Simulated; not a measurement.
# The crystal structure of PtAs₂

Sperrylite (PtAs₂), cubic, space group Pa3̄ (No. 205); a = 5.981 Å. Cell and atoms were relaxed with PBEsol.

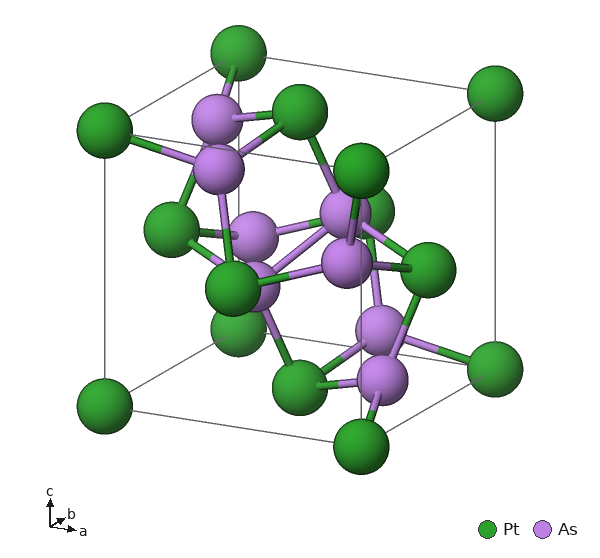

An atom on a face belongs half to this cell, one on an edge a quarter and one at a corner an eighth, since the neighbouring cells share it. That gives:

| element | place | drawn | share of each | atoms |
| --- | --- | --- | --- | --- |
| Pt | at a corner | 8 | 1/8 | 1 |
| Pt | on a face | 6 | 1/2 | 3 |
| As | inside | 8 | 1 | 8 |

So the cell holds 4 Pt and 8 As, which is four formula units of PtAs₂.

Its volume is 213.92 Å³ and the atoms in it weigh 1379.71 u, so the density is 1379.71 × 1.6605 / 213.92 = 10.71 g/cm³.

Run time: 32 s on 8 threads of Arm Neoverse V2, shared host (cell relaxation, PBEsol, As2Pt, 12 atoms, k-mesh 8×8×8, cutoff 420 eV).
